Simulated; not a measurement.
# CrBiO₃: which moments are parallel?

CrBiO₃ (space group C2/c, No. 15). Collinear spins, PBEsol+U. Arrows show the moments; their direction in space is only a way to draw them. Other atoms are drawn small. Thin lines mark a cell that repeats in the calculation.

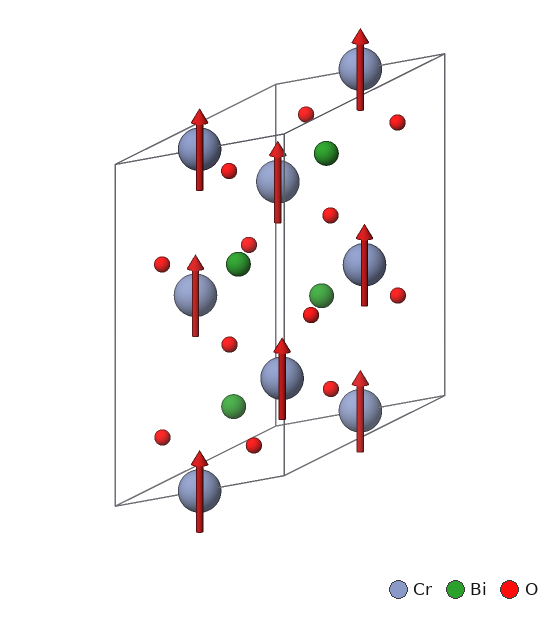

The Cr atoms carry 2.42 μB each, as the program attributes them to the atoms. All Cr moments point the same way: the order is ferromagnetic. Whether this order is the lowest in energy takes runs of other orders to tell.

Measured cost: 25 s on 16 threads of Arm Neoverse V1, shared host (SCF, PBEsol+U, spin-polarised, CrBiO3, 20 atoms, k-mesh 6×6×4, cutoff 420 eV).
